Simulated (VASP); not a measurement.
## Core-hole spectrum of SnP

Aim: an X-ray absorption edge of SnP by the supercell core-hole method. The cell has space group I4mm. The start is a cell from a database of measured crystal structures.

Method: LDA; plane waves and PAW (P, Sn_d, P), in the first sound run; inputs show where later runs differ, in VASP 6.6.1.

## (1) Starting point

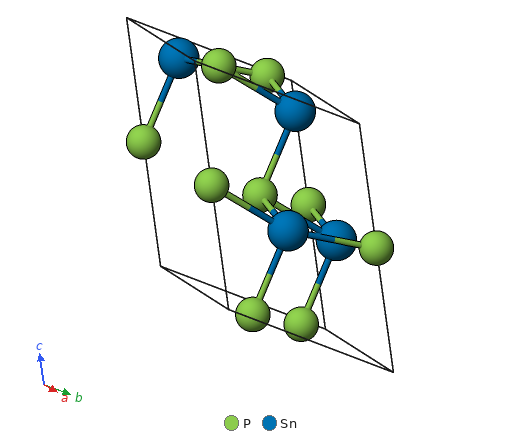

The cell as given, slightly off an axis (phosphorus green, tin blue). Some periodic images of atoms are drawn too.

As a file:

```xyz
8
Lattice="3.8310 -3.8310 0.0000 -3.8310 -3.8310 0.0000 0.0000 3.8310 -5.9630" Properties=species:S:1:pos:R:3 pbc="T T T"
P    -1.9155   -1.9155   -0.4293
Sn   -1.9155   -1.9155   -2.9815
Sn    0.0000   -3.8310    0.0000
Sn    1.9155   -1.9155   -2.9815
Sn    0.0000    0.0000    0.0000
P     0.0000    0.0000   -3.4108
P     1.9155   -1.9155   -0.4293
P     0.0000   -3.8310   -3.4108
```

## (2) Supercell without a hole

The cell without a hole gives, with ICORELEVEL = 1, the Kohn-Sham core levels of the initial state. It is a supercell, which puts a hole 5.4 Å from its nearest image.

The input, INCAR:

```
SYSTEM = SnP
PREC = Accurate
ENCUT = 400
EDIFF = 1E-05
NELM = 100
ISMEAR = 0
SIGMA = 0.05
LREAL = .FALSE.
ALGO = Normal
GGA = CA
NBANDS = 47
LWAVE = .FALSE.
LCHARG = .FALSE.
KPAR = 4
NCORE = 2
ICORELEVEL = 1
```

The input, POSCAR:

```
SnP
1.0
    3.8310000000     -3.8310000000      0.0000000000
   -3.8310000000     -3.8310000000      0.0000000000
    0.0000000000      3.8310000000     -5.9630000000
P Sn P
1 4 3
Direct
    0.0360000000      0.5360000000      0.0720000000
    0.2500000000      0.7500000000      0.5000000000
    0.5000000000      0.5000000000      0.0000000000
    0.7500000000      0.2500000000      0.5000000000
    0.0000000000      0.0000000000      0.0000000000
    0.2860000000      0.2860000000      0.5720000000
    0.5360000000      0.0360000000      0.0720000000
    0.7860000000      0.7860000000      0.5720000000
```

The input, KPOINTS:

```
Automatic mesh
0
Gamma
4 4 3
0 0 0
```

PAW data sets: P, Sn_d and P (PBE family, release 64).

The run is started by

```console
> mpirun -np 8 vasp_std
```

Log:

```text
[banner, memory and clock lines left out]
running    8 mpi-ranks, on    1 nodes
 distrk:  each k-point on    2 cores,    4 groups
 distr:  one band on    2 cores,    1 groups

 POSCAR found type information on POSCAR P SnP
 POSCAR found :  3 types and       8 ions
|                                                                             |
|               ----> ADVICE to this user running VASP <----                  |
|                                                                             |
|     You enforced a specific xc type in the INCAR file but a different       |
|     [... a line on the potential file left out ...]
|     I HOPE YOU KNOW WHAT YOU ARE DOING!                                     |
|                                                                             |

 LDA part: xc-table for (Slater(with rela. corr.)+CA(PZ))
 , standard interpolation
|                                                                             |
|           W    W    AA    RRRRR   N    N  II  N    N   GGGG   !!!           |
|           W    W   A  A   R    R  NN   N  II  NN   N  G    G  !!!           |
|           W    W  A    A  R    R  N N  N  II  N N  N  G       !!!           |
|           W WW W  AAAAAA  RRRRR   N  N N  II  N  N N  G  GGG   !            |
|           WW  WW  A    A  R   R   N   NN  II  N   NN  G    G                |
|           W    W  A    A  R    R  N    N  II  N    N   GGGG   !!!           |
|                                                                             |
|     Your reciprocal lattice and k-lattice belong to different lattice       |
|     classes:                                                                |
|                                                                             |
|        The reciprocal lattice is body-centered tetragonal,                  |
|        whereas your k-lattice is base-centered monoclinic.                  |
|                                                                             |
|     Results are often still useful ...                                      |
|                                                                             |

 POSCAR, INCAR and KPOINTS ok, starting setup
 FFT: planning ... GRIDC
 FFT: planning ... GRID_SOFT
 FFT: planning ... GRID
 WAVECAR not read
 entering main loop
       N       E                     dE             d eps       ncg     rms          rms(c)
DAV:   1     0.741656923363E+03    0.74166E+03   -0.30378E+04  1678   0.188E+03
DAV:   2     0.761120039248E+02   -0.66554E+03   -0.64720E+03  1598   0.551E+02
DAV:   3    -0.364180928011E+02   -0.11253E+03   -0.10820E+03  1840   0.191E+02
DAV:   4    -0.431800860899E+02   -0.67620E+01   -0.66873E+01  1988   0.483E+01
DAV:   5    -0.433843807322E+02   -0.20429E+00   -0.20395E+00  2250   0.872E+00    0.699E+00
DAV:   6    -0.425774013102E+02    0.80698E+00   -0.18042E+00  2208   0.896E+00    0.407E+00
DAV:   7    -0.425209060042E+02    0.56495E-01   -0.48313E-01  2070   0.309E+00    0.152E+00
DAV:   8    -0.425092748707E+02    0.11631E-01   -0.64312E-02  2168   0.157E+00    0.303E-01
DAV:   9    -0.425080274420E+02    0.12474E-02   -0.74071E-03  2086   0.581E-01    0.925E-02
DAV:  10    -0.425080998230E+02   -0.72381E-04   -0.67828E-04  2178   0.139E-01    0.438E-02
DAV:  11    -0.425081004081E+02   -0.58514E-06   -0.64851E-05  1814   0.697E-02
   1 F= -.42508100E+02 E0= -.42504723E+02  d E =-.675444E-02
```

Elapsed: 6.8 s, on 8 MPI ranks of Intel Xeon Platinum 8559C (Emerald Rapids), shared host; peak memory 1.4 GiB.

Lines that name or quote the potential files are left out of all logs, and their timing lines are given in words.

From OUTCAR (step 2):

```text
ion  position               nearest neighbor table
   1  0.036  0.536  0.072-   2 2.55   5 2.74   3 2.74   3 2.74   5 2.74
   2  0.250  0.750  0.500-   1 2.55   6 2.74   8 2.74   6 2.74   8 2.74
   3  0.500  0.500  0.000-   6 2.55   7 2.74   1 2.74   1 2.74   7 2.74
   4  0.750  0.250  0.500-   7 2.55   8 2.74   6 2.74   6 2.74   8 2.74
   5  0.000  0.000  0.000-   8 2.55   1 2.74   7 2.74   7 2.74   1 2.74
   6  0.286  0.286  0.572-   3 2.55   2 2.74   4 2.74   2 2.74   4 2.74
   7  0.536  0.036  0.072-   4 2.55   3 2.74   5 2.74   3 2.74   5 2.74
   8  0.786  0.786  0.572-   5 2.55   4 2.74   2 2.74   4 2.74   2 2.74

  LATTYP: Found a body centered tetragonal cell.
 ALAT       =     5.4178521575
 C/A-ratio  =     2.2012413136

 Subroutine GETGRP returns: Found  8 space group operations
 (whereof  4 operations were pure point group operations)

The static configuration has the point symmetry C_2v.
 The point group associated with its full space group is C_4v.

 Found     17 irreducible k-points:

   k-points           NKPTS =     17   k-points in BZ     NKDIM =     17   number of bands    NBANDS=     47

   dimension x,y,z NGX =    36 NGY =   36 NGZ =   48
   dimension x,y,z NGXF=    72 NGYF=   72 NGZF=   96

   ENCUT  =  400.0 eV  29.40 Ry    5.42 a.u.   8.84  8.84 11.56*2*pi/ulx,y,z

   NELECT =      76.0000    total number of electrons

 k-points in reciprocal lattice and weights: Automatic mesh
   0.00000000  0.00000000  0.00000000       0.021
   0.25000000  0.00000000  0.00000000       0.083
   0.50000000  0.00000000  0.00000000       0.042
   0.25000000  0.25000000  0.00000000       0.042
   0.50000000  0.25000000  0.00000000       0.083
  -0.25000000  0.25000000  0.00000000       0.042
   0.50000000  0.50000000  0.00000000       0.021
   0.00000000  0.00000000  0.33333333       0.042
   0.25000000  0.00000000  0.33333333       0.083
[...]
-0.25000000  0.50000000  0.33333333       0.083
  -0.25000000 -0.25000000  0.33333333       0.042

 the core state eigenenergies are
   1-  1s  -2070.4034  2s   -160.5966  2p   -111.0683
   2-  1s -28995.4975  2s  -4366.9734  2p  -3918.5982  3s   -833.1144  3p   -686.6625
       3d   -461.3862  4s   -121.8705  4p    -77.6306
   3-  1s -28995.4965  2s  -4366.9724  2p  -3918.5972  3s   -833.1135  3p   -686.6617
       3d   -461.3854  4s   -121.8700  4p    -77.6300
   4-  1s -28995.4975  2s  -4366.9734  2p  -3918.5982  3s   -833.1144  3p   -686.6625
       3d   -461.3862  4s   -121.8705  4p    -77.6306
   5-  1s -28995.4965  2s  -4366.9724  2p  -3918.5972  3s   -833.1135  3p   -686.6617
       3d   -461.3854  4s   -121.8700  4p    -77.6300
   6-  1s  -2070.4036  2s   -160.5968  2p   -111.0686
   7-  1s  -2070.4034  2s   -160.5966  2p   -111.0683
   8-  1s  -2070.4036  2s   -160.5968  2p   -111.0686

 E-fermi :   7.7982

 k-point     1 :       0.0000    0.0000    0.0000
  band No.  band energies     occupation
    ...
     36       6.1891      2.00000
     37       6.1891      2.00000
     38       6.5435      2.00000
     39       7.2045      2.00000
     40       7.2045      2.00000
     41      10.3343      0.00000
     42      10.3343      0.00000
     43      10.4169      0.00000
     44      11.7451      0.00000
     45      12.2312      0.00000
    ...

 k-point     2 :       0.2500    0.0000    0.0000
  band No.  band energies     occupation
    ...
     35       5.5784      2.00000
     36       6.2131      2.00000
     37       6.2637      2.00000
     38       6.8947      2.00000
     39       6.9147      2.00000
     40       8.4432      0.00000
     41      10.1366      0.00000
     42      10.7355      0.00000
     43      10.8906      0.00000
     44      11.3820      0.00000
    ...

 k-point     3 :       0.5000    0.0000    0.0000
  band No.  band energies     occupation
    ...
     34       4.2989      2.00000
     35       5.7240      2.00000
     36       5.7240      2.00000
     37       7.7323      1.93754
     38       7.7323      1.93753
     39       8.3141      0.00000
     40       8.3141      0.00000
     41      10.1949      0.00000
     42      10.1949      0.00000
     43      10.5720      0.00000
    ...

  Total       -1.4434409     -1.4434409     -0.6330653      0.0000000      0.0000000      0.0000000
  in kB      -13.2126671    -13.2126671     -5.7948202      0.0000000      0.0000000      0.0000000
  external PRESSURE =     -10.7400515 kB  Pullay stress =       0.0000000 kB

  energy-cutoff  :      400.00
  volume of cell :      175.03
      direct lattice vectors                 reciprocal lattice vectors
     3.831000000 -3.831000000  0.000000000     0.130514226 -0.130514226 -0.083850411
    -3.831000000 -3.831000000  0.000000000    -0.130514226 -0.130514226 -0.083850411
     0.000000000  3.831000000 -5.963000000     0.000000000  0.000000000 -0.167700822

 POSITION                                       TOTAL-FORCE (eV/Angst)
 -----------------------------------------------------------------------------------
     -1.91550     -1.91550     -0.42934         0.000000      0.000000      0.364952
     -1.91550     -1.91550     -2.98150         0.000000     -0.000000     -0.365014
      0.00000     -3.83100      0.00000         0.000000     -0.000000     -0.364920
      1.91550     -1.91550     -2.98150         0.000000      0.000000     -0.365000
      0.00000      0.00000      0.00000         0.000000     -0.000000     -0.364920
      0.00000      0.00000     -3.41084         0.000000     -0.000000      0.364972
      1.91550     -1.91550     -0.42934         0.000000      0.000000      0.364958
      0.00000     -3.83100     -3.41084         0.000000     -0.000000      0.364972
 -----------------------------------------------------------------------------------
    total drift:                                0.000000     -0.000011      0.000057

  FREE ENERGIE OF THE ION-ELECTRON SYSTEM (eV)
  ---------------------------------------------------
  free  energy   TOTEN  =       -42.5081004081 eV

  energy  without entropy=      -42.5013459640  energy(sigma->0) =      -42.50472319

[... 3 further parts left out ...]
```

The k-mesh is coarse for a metal. These are scalar-relativistic Kohn-Sham levels of the ground state, with no core hole, so they are not binding energies. The PAW data sets were made with PBE, though LDA sets exist; this is a small mismatch.

Numbers from this step:

```
free energy (TOTEN)     : -42.51 eV
energy at zero smearing : -42.50 eV
Fermi energy            : 7.798 eV
pressure                : -1.074 GPa
```

The two shallowest core shells, for the first atom of each element alone. Core levels, by row:

| atom | shell | level below the Fermi level (eV) |
| --- | --- | --- |
| P1 | 2s | 168.4 |
| P1 | 2p | 118.9 |
| Sn2 | 4s | 129.7 |
| Sn2 | 4p | 85.43 |

## (3) K edge, Wyckoff site P a, full hole, excited electron kept

This step: supercell core-hole method, LDA, full hole, excited electron kept; plane waves and PAW (P, Sn_d, P) (VASP 6.6.1).

One core electron of the first atom, a species of its own in POSCAR, is moved to the lowest empty state, so the cell stays neutral. NBANDS covers the range above the edge.

The input, INCAR:

```
SYSTEM = SnP
PREC = Accurate
ENCUT = 400
EDIFF = 1E-06
NELM = 100
ISMEAR = 0
SIGMA = 0.05
LREAL = .FALSE.
ALGO = Normal
GGA = CA
NBANDS = 144
LWAVE = .FALSE.
LCHARG = .FALSE.
KPAR = 4
ICORELEVEL = 2
CLNT = 1
CLN = 1
CLL = 0
CLZ = 1
CH_LSPEC = .TRUE.
CH_NEDOS = 1500
CH_SIGMA = 1
```

POSCAR is that of step 2.

KPOINTS is that of step 2.

The run is started by

```console
> mpirun -np 8 vasp_std
```

Log:

```text
[banner, memory and clock lines left out]
running    8 mpi-ranks, on    1 nodes
 distrk:  each k-point on    2 cores,    4 groups
 distr:  one band on    1 cores,    2 groups

 POSCAR found type information on POSCAR P SnP
 POSCAR found :  3 types and       8 ions
|                                                                             |
|           W    W    AA    RRRRR   N    N  II  N    N   GGGG   !!!           |
|           W    W   A  A   R    R  NN   N  II  NN   N  G    G  !!!           |
|           W    W  A    A  R    R  N N  N  II  N N  N  G       !!!           |
|           W WW W  AAAAAA  RRRRR   N  N N  II  N  N N  G  GGG   !            |
|           WW  WW  A    A  R   R   N   NN  II  N   NN  G    G                |
|           W    W  A    A  R    R  N    N  II  N    N   GGGG   !!!           |
|                                                                             |
|     For optimal performance we recommend to set                             |
|       NCORE = 2 up to number-of-cores-per-socket                            |
|     NCORE specifies how many cores store one orbital (NPAR=cpu/NCORE).      |
|     This setting can greatly improve the performance of VASP for DFT.       |
|     The default, NCORE=1 might be grossly inefficient on modern             |
|     multi-core architectures or massively parallel machines. Do your        |
|     Unfortunately you need to use the default for GW and RPA                |
|     calculations (for HF NCORE is supported but not extensively tested      |
|     yet).                                                                   |
|                                                                             |

 [... a notice as in an earlier step ...]

 LDA part: xc-table for (Slater(with rela. corr.)+CA(PZ))
 , standard interpolation
 [... a notice as in an earlier step ...]

 POSCAR, INCAR and KPOINTS ok, starting setup
 FFT: planning ... GRIDC
 FFT: planning ... GRID_SOFT
 FFT: planning ... GRID
 WAVECAR not read
 entering main loop
       N       E                     dE             d eps       ncg     rms          rms(c)
DAV:   1     0.766179264330E+03    0.76618E+03   -0.17902E+04  6232   0.614E+02
DAV:   2     0.120333774467E+03   -0.64585E+03   -0.56550E+03  4896   0.232E+02
DAV:   3    -0.138365160547E+02   -0.13417E+03   -0.12929E+03  5584   0.767E+01
DAV:   4    -0.209854852625E+02   -0.71490E+01   -0.71168E+01  5760   0.187E+01
DAV:   5    -0.211197103896E+02   -0.13423E+00   -0.13418E+00  6048   0.270E+00    0.188E+02
DAV:   6    -0.963318921192E+01    0.11487E+02   -0.34871E+00  7696   0.105E+01    0.239E+01
DAV:   7    -0.942605497608E+01    0.20713E+00   -0.20161E+00  5656   0.228E+00    0.104E+01
DAV:   8    -0.942169361700E+01    0.43614E-02   -0.22550E-01  6048   0.922E-01    0.976E+00
DAV:   9    -0.941834888606E+01    0.33447E-02   -0.11882E-02  5856   0.185E-01    0.561E+00
DAV:  10    -0.941342223921E+01    0.49266E-02   -0.26391E-03  6416   0.127E-01    0.291E-01
DAV:  11    -0.941359703671E+01   -0.17480E-03   -0.18689E-03  5664   0.609E-02    0.838E-01
DAV:  12    -0.941359786696E+01   -0.83024E-06   -0.86522E-05  6328   0.165E-02    0.239E-01
DAV:  13    -0.941359235951E+01    0.55074E-05   -0.78577E-06  6224   0.706E-03    0.533E-02
DAV:  14    -0.941359230327E+01    0.56241E-07   -0.25999E-06  5560   0.387E-03
   1 F= -.94135923E+01 E0= -.94096571E+01  d E =-.787041E-02
 Starting Core_Hole_Spec
 Ending Core_Hole_Spec
```

The job ended after 25 s (8 MPI ranks; peak memory 1.9 GiB; 3.1 min of CPU time).

From OUTCAR (step 3):

```text
 Found     17 irreducible k-points:

   k-points           NKPTS =     17   k-points in BZ     NKDIM =     17   number of bands    NBANDS=    144

   NELECT =      77.0000    total number of electrons

 the core state eigenenergies are
   1-  1s  -2257.8117  2s   -196.7590  2p   -152.1358
   2-  1s -28995.7308  2s  -4367.1972  2p  -3918.8235  3s   -833.3369  3p   -686.8852
       3d   -461.6084  4s   -122.0932  4p    -77.8535
   3-  1s -28995.4199  2s  -4366.9006  2p  -3918.5260  3s   -833.0429  3p   -686.5912
       3d   -461.3148  4s   -121.8071  4p    -77.5688
   4-  1s -28995.5787  2s  -4367.0557  2p  -3918.6804  3s   -833.1961  3p   -686.7443
       3d   -461.4681  4s   -121.9514  4p    -77.7113
   5-  1s -28995.4199  2s  -4366.9006  2p  -3918.5260  3s   -833.0429  3p   -686.5912
       3d   -461.3148  4s   -121.8071  4p    -77.5688
   6-  1s  -2070.5307  2s   -160.7167  2p   -111.1889
   7-  1s  -2070.5544  2s   -160.7111  2p   -111.1860
   8-  1s  -2070.5307  2s   -160.7167  2p   -111.1889

 E-fermi :   7.8272

 k-point     1 :       0.0000    0.0000    0.0000
  band No.  band energies     occupation
    ...
     36       5.4773      2.00000
     37       5.7284      2.00000
     38       5.7284      2.00000
     39       6.7892      2.00000
     40       7.1825      2.00000
     41       9.9797      0.00000
     42      10.3221      0.00000
     43      10.4346      0.00000
     44      11.6220      0.00000
     45      11.6713      0.00000
    ...

 k-point     2 :       0.2500    0.0000    0.0000
  band No.  band energies     occupation
    ...
     35       5.1889      2.00000
     36       5.2869      2.00000
     37       6.1405      2.00000
     38       6.4887      2.00000
     39       6.7276      2.00000
     40       7.9210      0.00801
     41       9.8359      0.00000
     42      10.4798      0.00000
     43      10.7074      0.00000
     44      11.0011      0.00000
    ...

  Total        0.5114767      0.5114767     -0.3781721      0.0000000      0.0000000      0.0000000
  in kB        4.6818481      4.6818481     -3.4616322      0.0000000      0.0000000      0.0000000
  external PRESSURE =       1.9673547 kB  Pullay stress =       0.0000000 kB

 POSITION                                       TOTAL-FORCE (eV/Angst)
 -----------------------------------------------------------------------------------
     -1.91550     -1.91550     -0.42934         0.000000     -0.000000      0.158474
     -1.91550     -1.91550     -2.98150         0.000000     -0.000000     -0.398393
      0.00000     -3.83100      0.00000        -0.000000      0.000000     -0.652467
      1.91550     -1.91550     -2.98150         0.000000     -0.000000     -0.180796
      0.00000      0.00000      0.00000         0.000000      0.000000     -0.652467
      0.00000      0.00000     -3.41084         0.000000     -0.000000      0.607828
      1.91550     -1.91550     -0.42934         0.000000      0.000000      0.509992
      0.00000     -3.83100     -3.41084         0.000000     -0.000000      0.607828
 -----------------------------------------------------------------------------------
    total drift:                                0.000000     -0.000014      0.000381

  FREE ENERGIE OF THE ION-ELECTRON SYSTEM (eV)
  ---------------------------------------------------
  free  energy   TOTEN  =        -9.4135923033 eV

  energy  without entropy=       -9.4057218920  energy(sigma->0) =       -9.40965710

[... 8 parts as in an earlier step ...]

[... 4 further parts left out ...]
```

This run has no spin polarisation.

This step gave:

```yaml
free_energy_toten: -9.414 eV
energy_at_zero_smearing: -9.410 eV
fermi_energy: 7.827 eV
pressure: 0.1967 GPa
```

The imaginary dielectric function times 10^5 has structure finer than the step of the table below, so its rows give means over 2.5 eV, whole bins alone (the curve runs from 2087 to 2131 eV). Peaks (eV: height): xx 2095.63: 1.88, 2116.19: 0.918; zz 2094.53: 1.87, 2103.52: 0.854, 2122.62: 0.861.

Smoothed further by a Gaussian, to a width of roughly 2 to 2.4 eV in all; heights scale with one over the cell volume; the energy axis is the program's own, and the fall at its high end is where NBANDS ends. Table of imaginary dielectric function times 10^5 by photon energy; means over each step:

| photon energy (eV) | xx | zz |
| --- | --- | --- |
| 2090.0 | 0.115 | 0.0729 |
| 2092.5 | 0.646 | 0.846 |
| 2095.0 | 1.62 | 1.70 |
| 2097.5 | 1.29 | 0.993 |
| 2100.0 | 0.571 | 0.464 |
| 2102.5 | 0.365 | 0.706 |
| 2105.0 | 0.590 | 0.742 |
| 2107.5 | 0.719 | 0.649 |
| 2110.0 | 0.590 | 0.598 |
| 2112.5 | 0.676 | 0.579 |
| 2115.0 | 0.888 | 0.646 |
| 2117.5 | 0.803 | 0.670 |
| 2120.0 | 0.510 | 0.650 |
| 2122.5 | 0.615 | 0.807 |
| 2125.0 | 0.267 | 0.345 |
| 2127.5 | 0.00994 | 0.0147 |
| 2130.0 | 6.9e-6 | 1.8e-5 |

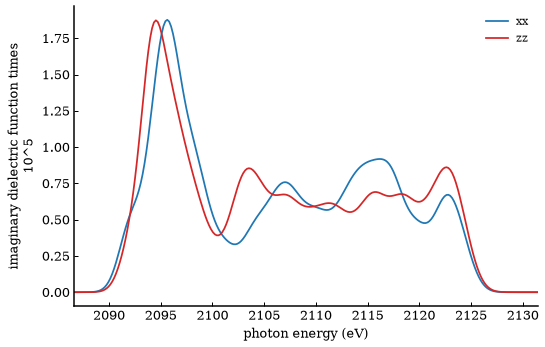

Imaginary dielectric function times 10^5, plotted against photon energy.

The smoothed xx curve reaches a tenth of its top at about 2091 eV.

[end of part 1 of 2]

[Lines on the potential files, build, host, timing and source positions are cut from VASP's logs without a mark.]

[Logs are printed without paths, hosts, clocks, repeated set-up lines and the standing remarks that a program may print on its own settings, such as how far it seeks lower states.]

[Hosts, paths, dates, database ids (printed as entryN), source tags and the programs' standing remarks are cut or masked in the printed files.]
